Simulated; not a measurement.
# Geometry relaxation of Na₄H₂CCl₄O (part 1 of 4)

The run: geometry relaxation of Na₄H₂CCl₄O (slab, 24 atoms in the cell). Method and program: DFT PBE+D3(BJ), scalar-relativistic, plane waves, PAW, no spin polarisation.

The structure derives from an entry of the Crystallography Open Database. The input holds or restrains some coordinates. Forces given for the steps count only the free coordinates. It belongs to a series of runs on one base structure; here: 1 AcOH a cell, upright, over a top Na site. Figures and captions count atoms from 1; the log counts them from 0 in places.

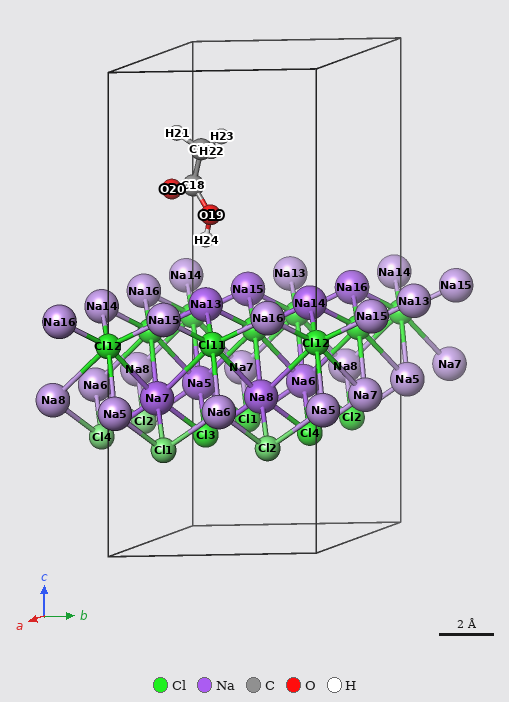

The input geometry (ball-and-stick view of the cell of the calculation, with the vacuum cut short, seen slightly off an axis; neighbours outside the cell are drawn fainter; atoms are numbered from 1 in the order of the input). An atom can appear more than once, as a periodic image.

Key numbers:

- outcome: converged under the restraints of the input
- electrons treated: 152
- free energy: −22251.2630 eV
- work function, top face: 2.29 eV
- work function, bottom face: 8.38 eV
- Fermi energy: −1.997 eV
- gap on the k-point mesh: none (metallic)
- final volume: 1445.88 Å³
- work function (upper face): 2.29 eV
- largest force (length of the vector) at the end, held atoms and coordinates included: 1.255 eV/Å
- hardware: 4 threads of Arm Neoverse V1, 24 GiB of memory available, shared host
- wall time: 13 min (CPU time 48 min)
- peak memory: 2.9 GiB

Warnings of the run: the exchange-correlation potential is rough where the density is thin.

Input file:
```yaml
crystal:
  lattice:
    - [7.8849376907, 0.0, 0.0]
    - [-3.9424688454, 6.8285563474, 0.0]
    - [0.0, 0.0, 26.853818499]
  atoms:
    - { symbol: Cl, position: [0.1666666667, 0.3333333333, 0.2979092154] }
    - { symbol: Cl, position: [0.1666666667, 0.8333333333, 0.2979092154] }
    - { symbol: Cl, position: [0.6666666667, 0.3333333333, 0.2979092154] }
    - { symbol: Cl, position: [0.6666666667, 0.8333333333, 0.2979092154] }
    - { symbol: Na, position: [0.3333333333, 0.1666666667, 0.3578450553] }
    - { symbol: Na, position: [0.3333333333, 0.6666666667, 0.3578450553] }
    - { symbol: Na, position: [0.8333333333, 0.1666666667, 0.3578450553] }
    - { symbol: Na, position: [0.8333333333, 0.6666666667, 0.3578450553] }
    - { symbol: Cl, position: [0.5, 0.5, 0.4399152038] }
    - { symbol: Cl, position: [0.5, 0.0, 0.4399152038] }
    - { symbol: Cl, position: [0.0, 0.5, 0.4399152038] }
    - { symbol: Cl, position: [0.0, 0.0, 0.4399152038] }
    - { symbol: Na, position: [0.6666666667, 0.3333333333, 0.4831197391] }
    - { symbol: Na, position: [0.6666666667, 0.8333333333, 0.4831197391] }
    - { symbol: Na, position: [0.1666666667, 0.3333333333, 0.4831197391] }
    - { symbol: Na, position: [0.1666666667, 0.8333333333, 0.4831197391] }
    - { symbol: C, position: [0.6365211905, 0.2991488481, 0.7026006297] }
    - { symbol: C, position: [0.5873080598, 0.2411113865, 0.6494014915] }
    - { symbol: O, position: [0.6997008886, 0.3697075069, 0.6117830053] }
    - { symbol: O, position: [0.4403885209, 0.0783537187, 0.6385575961] }
    - { symbol: H, position: [0.6075790956, 0.1698081074, 0.7253683415] }
    - { symbol: H, position: [0.7936656957, 0.4117897022, 0.7061010629] }
    - { symbol: H, position: [0.5456995157, 0.3602087955, 0.7166433253] }
    - { symbol: H, position: [0.6666666667, 0.3333333333, 0.5754715958] }
basis:
  ecutwfc: 420
kpoints:
  mp_grid: { grid: [2, 2, 1] }
hamiltonian:
  xc: pbe
  dispersion: d3bj
scf:
  occupations: { method: gaussian, width: 0.05 }
output:
  forces: true
  eigenvalues: true
  write_density: true
  write_potential: true
  elf: true
  volumetric_format: npy
relax:
  adjacent_minimum: "off"
  f_tol: 0.04
  max_steps: 100
  constraints: [{ sites: [0, 1, 2, 3, 4, 5, 6, 7] }]
efield:
  axis: 3
  dipole_correction: true
  ramp_width: 0.04
```

Run as:
```bash
dft run input.yaml --threads 4 --pin off --max-ram 10240MiB --backend cpu --events-out ev --progress --plain --runs-dir out
```

What the program printed:
```
Engine: dft, aarch64-unknown-linux-gnu
Pseudopotentials: kind: paw
Pseudopotential: Cl, paw, valence charge 7, recommended cutoff 420 eV (normal), Cl.paw
Pseudopotential: Na, paw, valence charge 9, recommended cutoff 420 eV (normal), Na.paw
Pseudopotential: C, paw, valence charge 4, recommended cutoff 420 eV (normal), C.paw
Pseudopotential: O, paw, valence charge 6, recommended cutoff 420 eV (normal), O.paw
Pseudopotential: H, paw, valence charge 1, recommended cutoff 420 eV (normal), H.paw
Functional definition: PBE
  parameter kappa = 0.804
  parameter beta = 0.06672455060314922
  exchange = pbe_x(kappa = kappa, mu = beta*pi^2/3)
  correlation = pbe_c(beta = beta)
Crystal: 24 atoms, lattice volume = 1445.883 Å³
Basis set: ecut = 420 eV, 28223 PW (Γ), exchange–correlation on 108×108×360 points (8 copies of the dense FFT grid, shifted against one another)
Bands: 100, of which v1, the nominal top of the filled ones, is band 76 counted from 1 (75 counted from 0)
Symmetry: 1 space group operations
Space group: P1 (ITA 1), of the structure as read, at distance tolerance 1.1e-4 Å
k-points: 4
Non-local potential: Cl, projectors of the file, l = 0: 2, l = 1: 2, l = 2: 2
Non-local potential: Na, projectors of the file, l = 0: 3, l = 1: 2, l = 2: 1
Non-local potential: C, projectors of the file, l = 0: 2, l = 1: 2, l = 2: 1
Non-local potential: O, projectors of the file, l = 0: 2, l = 1: 2, l = 2: 1
Non-local potential: H, projectors of the file, l = 0: 2, l = 1: 1
PAW form: soft (Blöchl's): semilocal exchange-correlation on the pseudo side does not see the compensation charge
PAW one-centre angular grid: Cl, 110 points (default); XC on 64 Gauss nodes
PAW one-centre angular grid: Na, 110 points (default); XC on 64 Gauss nodes
PAW one-centre angular grid: C, 110 points (default); XC on 64 Gauss nodes
PAW one-centre angular grid: O, 110 points (default); XC on 64 Gauss nodes
PAW one-centre angular grid: H, 110 points (default); XC on 64 Gauss nodes
Initial density: superposition of atomic densities (neutral atoms: chi_scale 0, normalization atom), corrected by the library's trained network
Initial wavefunctions: pseudopotential atomic-orbital guess
Functional: x = pbe(κ = 0.804, μ = 0.2195149727645171), c = pbe(β = 0.06672455060314922)
SCF iter   1: F=—  HF=-22249.996611 eV  |F-HF|=—  |Δ(HF+E_count)|=         —  Δρ=4.82e-3  dr2=5.05e0  ethr=1.77e-3  p=1.503 e·Å  D=1.88e-1 V/Å  ΔV_dip=-5.05 eV  dr2_dipole=2.14e0  V_vac-E_F(+/−)=3.08/8.13 eV  ⟨swp⟩=7.5  Hψ=1898  notcnv=0  defer=48
efield: sawtooth ramp at fractional position 0.9916 (placed from the atoms, in the widest stretch of the axis that holds none; the zero of the levels goes with the place), width 0.0400; the density the first Hamiltonian is built on has a dipole p = 1.503 e·Å; the dipole correction subtracts the counter field D = 1.88e-1 V/Å, which shifts the + side's vacuum level by -5.05 eV against the − side's; the planar-averaged density in the ramp window peaks in size at 1.6e-5 e/Å³
preconditioner: auto → LDOS  [insulator: Δε(μ)=0.147 eV  Ē_g=8.664 eV  σ=0.050 eV  W_gap=0.96  n_scr=166 (ndim 8)  ℏωp=8.4 eV  f_vac=0.629  D(μ)=1.80/eV (n_scr^D=4)  ε∞_Penn≈1.9  β→1.0]
SCF iter   2: F=—  HF=-22250.242071 eV  |F-HF|=—  |Δ(HF+E_count)|=   2.45e-1  Δρ=1.08e-2  dr2=2.34e1  ethr=1.77e-3  p=2.078 e·Å  D=2.60e-1 V/Å  ΔV_dip=-6.99 eV  dr2_dipole=8.93e0  V_vac-E_F(+/−)=1.62/8.61 eV  ⟨swp⟩=2.0  Hψ=596  notcnv=0  defer=68  recentre
SCF iter   3: F=—  HF=-22249.847640 eV  |F-HF|=—  |Δ(HF+E_count)|=   3.94e-1  Δρ=2.09e-3  dr2=9.81e-1  ethr=1.77e-3  p=1.645 e·Å  D=2.06e-1 V/Å  ΔV_dip=-5.53 eV  dr2_dipole=4.37e-1  V_vac-E_F(+/−)=2.76/8.29 eV  ⟨swp⟩=2.0  Hψ=481  notcnv=0  defer=58
SCF iter   4: F=—  HF=-22249.790144 eV  |F-HF|=—  |Δ(HF+E_count)|=   5.75e-2  Δρ=1.82e-3  dr2=7.78e-1  ethr=6.45e-4  p=1.768 e·Å  D=2.21e-1 V/Å  ΔV_dip=-5.94 eV  dr2_dipole=3.22e-1  V_vac-E_F(+/−)=2.41/8.35 eV  ⟨swp⟩=2.0  Hψ=608  notcnv=0  defer=68
SCF iter   5: F=—  HF=-22249.750710 eV  |F-HF|=—  |Δ(HF+E_count)|=   3.94e-2  Δρ=1.73e-3  dr2=6.98e-1  ethr=5.12e-4  p=1.832 e·Å  D=2.29e-1 V/Å  ΔV_dip=-6.16 eV  dr2_dipole=2.77e-1  V_vac-E_F(+/−)=2.22/8.38 eV  ⟨swp⟩=2.0  Hψ=343  notcnv=0  defer=68
SCF iter   6: F=—  HF=-22249.712828 eV  |F-HF|=—  |Δ(HF+E_count)|=   3.79e-2  Δρ=1.05e-3  dr2=1.73e-1  ethr=4.59e-4  p=1.919 e·Å  D=2.40e-1 V/Å  ΔV_dip=-6.45 eV  dr2_dipole=5.43e-2  V_vac-E_F(+/−)=2.00/8.45 eV  ⟨swp⟩=2.0  Hψ=471  notcnv=0  defer=68
SCF iter   7: F=—  HF=-22249.718447 eV  |F-HF|=—  |Δ(HF+E_count)|=   5.62e-3  Δρ=1.43e-3  dr2=4.13e-1  ethr=1.14e-4  p=1.949 e·Å  D=2.44e-1 V/Å  ΔV_dip=-6.55 eV  dr2_dipole=1.52e-1  V_vac-E_F(+/−)=1.92/8.47 eV  ⟨swp⟩=2.0  Hψ=364  notcnv=0  defer=68  recentre
SCF iter   8: F=—  HF=-22249.713677 eV  |F-HF|=—  |Δ(HF+E_count)|=   4.77e-3  Δρ=9.74e-4  dr2=1.93e-1  ethr=1.14e-4  p=1.910 e·Å  D=2.39e-1 V/Å  ΔV_dip=-6.42 eV  dr2_dipole=7.04e-2  V_vac-E_F(+/−)=1.99/8.41 eV  ⟨swp⟩=2.0  Hψ=355  notcnv=0  defer=68
SCF iter   9: F=—  HF=-22249.711771 eV  |F-HF|=—  |Δ(HF+E_count)|=   1.91e-3  Δρ=5.48e-4  dr2=5.93e-2  ethr=1.14e-4  p=1.919 e·Å  D=2.40e-1 V/Å  ΔV_dip=-6.45 eV  dr2_dipole=2.10e-2  V_vac-E_F(+/−)=1.96/8.41 eV  ⟨swp⟩=1.0  Hψ=460  notcnv=0  defer=68
SCF iter  10: F=—  HF=-22249.711032 eV  |F-HF|=—  |Δ(HF+E_count)|=   7.39e-4  Δρ=2.31e-4  dr2=1.01e-2  ethr=3.90e-5  p=1.920 e·Å  D=2.40e-1 V/Å  ΔV_dip=-6.45 eV  dr2_dipole=3.55e-3  V_vac-E_F(+/−)=1.96/8.41 eV  ⟨swp⟩=1.0  Hψ=332  notcnv=0  defer=68
SCF iter  11: F=—  HF=-22249.711367 eV  |F-HF|=—  |Δ(HF+E_count)|=   3.35e-4  Δρ=2.56e-4  dr2=1.35e-2  ethr=6.61e-6  p=1.927 e·Å  D=2.41e-1 V/Å  ΔV_dip=-6.47 eV  dr2_dipole=5.05e-3  V_vac-E_F(+/−)=1.95/8.43 eV  ⟨swp⟩=1.0  Hψ=332  notcnv=0  defer=68
SCF iter  12: F=—  HF=-22249.711210 eV  |F-HF|=—  |Δ(HF+E_count)|=   1.57e-4  Δρ=1.16e-4  dr2=2.66e-3  ethr=6.61e-6  p=1.921 e·Å  D=2.40e-1 V/Å  ΔV_dip=-6.46 eV  dr2_dipole=9.48e-4  V_vac-E_F(+/−)=1.96/8.42 eV  ⟨swp⟩=1.0  Hψ=332  notcnv=0  defer=68
SCF iter  13: F=-22249.711167 eV  HF=-22249.711178 eV  |F-HF|=1.10e-5  |Δ(HF+E_count)|=   3.19e-5  Δρ=1.54e-5  dr2=1.78e-5  ethr=2.63e-8  p=1.922 e·Å  D=2.41e-1 V/Å  ΔV_dip=-6.46 eV  dr2_dipole=3.17e-6  V_vac-E_F(+/−)=1.96/8.42 eV  ⟨swp⟩=27.2  Hψ=4248  notcnv=0
SCF 1 converged in 13 iterations: F = -22249.711167 eV  dr2 = 1.78e-5
  greatest PAW one-centre occupation: 0.999 electrons in one spin orbital (limit 2), on the Na atom at site 14 (counted from 0), in its partial waves of l = 0
relax step   1: F+E_penalty+E_count = -22249.71116686 eV  Δ(F+E_penalty+E_count) = +0.000e0 eV  max|allowed force component| = 3.061e0 eV/Å  Δτ_max = 0.0000 Å  (13 SCF iters, dr2 threshold 4.00e-5 eV, accepted)
Initial density: handed on by an earlier stage of this run
Initial wavefunctions: those handed on with the density
iter 1 solved again at ethr=6.97e-4 eV; its pass at ethr=3.10e-3 eV (dr2=1.06e0 eV) is discarded
SCF iter   1: F=—  HF=-22250.171430 eV  |F-HF|=—  |Δ(HF+E_count)|=         —  Δρ=7.91e-3  dr2=1.07e0  ethr=6.97e-4  p=1.922 e·Å  D=2.41e-1 V/Å  ΔV_dip=-6.46 eV  dr2_dipole=2.11e-1  V_vac-E_F(+/−)=1.93/8.39 eV  ⟨swp⟩=1.0  Hψ=1441  notcnv=0  defer=58
efield: sawtooth ramp at fractional position 0.9916 (handed on by an earlier solve), width 0.0400; the density the first Hamiltonian is built on has a dipole p = 1.922 e·Å; the dipole correction subtracts the counter field D = 2.41e-1 V/Å, which shifts the + side's vacuum level by -6.46 eV against the − side's; the planar-averaged density in the ramp window peaks in size at 3.0e-6 e/Å³
preconditioner: auto → LDOS  [metal: Δε(μ)=0.000 eV  Ē_g=8.379 eV  σ=0.050 eV  W_gap=0.00  n_scr=166 (ndim 8)  ℏωp=8.4 eV  f_vac=0.631  D(μ)=11.29/eV (n_scr^D=52)  β→1.0]
SCF iter   2: F=—  HF=-22250.191549 eV  |F-HF|=—  |Δ(HF+E_count)|=   2.01e-2  Δρ=6.08e-3  dr2=6.45e0  ethr=6.97e-4  p=1.909 e·Å  D=2.39e-1 V/Å  ΔV_dip=-6.41 eV  dr2_dipole=2.11e0  V_vac-E_F(+/−)=2.10/8.51 eV  ⟨swp⟩=3.0  Hψ=621  notcnv=0  defer=58  recentre
SCF iter   3: F=—  HF=-22250.070726 eV  |F-HF|=—  |Δ(HF+E_count)|=   1.21e-1  Δρ=2.53e-3  dr2=3.88e-1  ethr=6.97e-4  p=1.909 e·Å  D=2.39e-1 V/Å  ΔV_dip=-6.42 eV  dr2_dipole=1.24e-1  V_vac-E_F(+/−)=1.98/8.40 eV  ⟨swp⟩=2.0  Hψ=636  notcnv=0  defer=68
SCF iter   4: F=—  HF=-22250.064830 eV  |F-HF|=—  |Δ(HF+E_count)|=   5.90e-3  Δρ=6.52e-4  dr2=4.26e-2  ethr=2.56e-4  p=1.917 e·Å  D=2.40e-1 V/Å  ΔV_dip=-6.44 eV  dr2_dipole=1.37e-2  V_vac-E_F(+/−)=1.99/8.43 eV  ⟨swp⟩=2.0  Hψ=356  notcnv=0  defer=68
SCF iter   5: F=—  HF=-22250.064741 eV  |F-HF|=—  |Δ(HF+E_count)|=   8.99e-5  Δρ=4.37e-4  dr2=3.85e-2  ethr=2.80e-5  p=1.917 e·Å  D=2.40e-1 V/Å  ΔV_dip=-6.44 eV  dr2_dipole=1.31e-2  V_vac-E_F(+/−)=1.99/8.43 eV  ⟨swp⟩=2.0  Hψ=525  notcnv=0  defer=68
SCF iter   6: F=—  HF=-22250.064401 eV  |F-HF|=—  |Δ(HF+E_count)|=   3.40e-4  Δρ=3.09e-4  dr2=1.89e-2  ethr=2.53e-5  p=1.916 e·Å  D=2.40e-1 V/Å  ΔV_dip=-6.44 eV  dr2_dipole=6.43e-3  V_vac-E_F(+/−)=1.99/8.43 eV  ⟨swp⟩=1.0  Hψ=383  notcnv=0  defer=68
SCF iter   7: F=—  HF=-22250.064341 eV  |F-HF|=—  |Δ(HF+E_count)|=   5.94e-5  Δρ=1.26e-4  dr2=7.93e-4  ethr=1.25e-5  p=1.914 e·Å  D=2.40e-1 V/Å  ΔV_dip=-6.43 eV  dr2_dipole=1.75e-4  V_vac-E_F(+/−)=1.99/8.42 eV  ⟨swp⟩=1.0  Hψ=332  notcnv=0  defer=68
SCF iter   8: F=—  HF=-22250.064662 eV  |F-HF|=—  |Δ(HF+E_count)|=   3.20e-4  Δρ=1.75e-4  dr2=4.34e-3  ethr=5.22e-7  p=1.912 e·Å  D=2.39e-1 V/Å  ΔV_dip=-6.43 eV  dr2_dipole=1.51e-3  V_vac-E_F(+/−)=1.99/8.42 eV  ⟨swp⟩=2.0  Hψ=555  notcnv=0  defer=68
SCF iter   9: F=—  HF=-22250.064758 eV  |F-HF|=—  |Δ(HF+E_count)|=   9.58e-5  Δρ=1.16e-4  dr2=2.42e-3  ethr=5.22e-7  p=1.912 e·Å  D=2.39e-1 V/Å  ΔV_dip=-6.43 eV  dr2_dipole=8.91e-4  V_vac-E_F(+/−)=1.99/8.42 eV  ⟨swp⟩=2.0  Hψ=551  notcnv=0  defer=68
SCF iter  10: F=—  HF=-22250.064788 eV  |F-HF|=—  |Δ(HF+E_count)|=   3.02e-5  Δρ=4.31e-5  dr2=3.47e-4  ethr=5.22e-7  p=1.912 e·Å  D=2.39e-1 V/Å  ΔV_dip=-6.43 eV  dr2_dipole=1.43e-4  V_vac-E_F(+/−)=1.99/8.42 eV  ⟨swp⟩=1.8  Hψ=335  notcnv=0  defer=68
SCF iter  11: F=-22250.064792 eV  HF=-22250.064798 eV  |F-HF|=6.00e-6  |Δ(HF+E_count)|=   1.05e-5  Δρ=1.32e-5  dr2=9.54e-6  ethr=6.58e-8  p=1.913 e·Å  D=2.39e-1 V/Å  ΔV_dip=-6.43 eV  dr2_dipole=3.48e-6  V_vac-E_F(+/−)=1.99/8.42 eV  ⟨swp⟩=22.0  Hψ=3914  notcnv=0
SCF 2 converged in 11 iterations: F = -22250.064792 eV  dr2 = 9.54e-6
[... from here on the iterations of each SCF are left out, up to the last one ...]
relax step   2: F+E_penalty+E_count = -22250.06479241 eV  Δ(F+E_penalty+E_count) = -3.536e-1 eV  max|allowed force component| = 1.361e0 eV/Å  Δτ_max = 0.1922 Å  (11 SCF iters, dr2 threshold 1.00e-4 eV, accepted)
[... from here on the SCF iterations and repeated set-up lines of each step are left out, up to the last step ...]
SCF 3 converged in 8 iterations: F = -22250.116628 eV  dr2 = 4.02e-5
relax step   3: F+E_penalty+E_count = -22250.11662767 eV  Δ(F+E_penalty+E_count) = -5.184e-2 eV  max|allowed force component| = 7.488e-1 eV/Å  Δτ_max = 0.1520 Å  (8 SCF iters, dr2 threshold 1.00e-4 eV, accepted)
SCF 4 converged in 7 iterations: F = -22250.145237 eV  dr2 = 4.11e-5
relax step   4: F+E_penalty+E_count = -22250.14523745 eV  Δ(F+E_penalty+E_count) = -2.861e-2 eV  max|allowed force component| = 2.296e-1 eV/Å  Δτ_max = 0.0798 Å  (7 SCF iters, dr2 threshold 1.00e-4 eV, accepted)
SCF 5 converged in 10 iterations: F = -22250.166895 eV  dr2 = 4.11e-6
relax step   5: F+E_penalty+E_count = -22250.16689529 eV  Δ(F+E_penalty+E_count) = -2.166e-2 eV  max|allowed force component| = 1.390e-1 eV/Å  Δτ_max = 0.1799 Å  (10 SCF iters, dr2 threshold 4.95e-6 eV, accepted)
SCF 6 converged in 10 iterations: F = -22250.187432 eV  dr2 = 2.30e-7
relax step   6: F+E_penalty+E_count = -22250.18743177 eV  Δ(F+E_penalty+E_count) = -2.054e-2 eV  max|allowed force component| = 3.457e-1 eV/Å  Δτ_max = 0.1960 Å  (10 SCF iters, dr2 threshold 1.82e-6 eV, accepted)
SCF 7 converged in 7 iterations: F = -22250.205445 eV  dr2 = 2.00e-5
relax step   7: F+E_penalty+E_count = -22250.20544547 eV  Δ(F+E_penalty+E_count) = -1.801e-2 eV  max|allowed force component| = 5.186e-1 eV/Å  Δτ_max = 0.1986 Å  (7 SCF iters, dr2 threshold 4.38e-5 eV, accepted)
SCF 8 converged in 6 iterations: F = -22250.230680 eV  dr2 = 9.69e-5
```
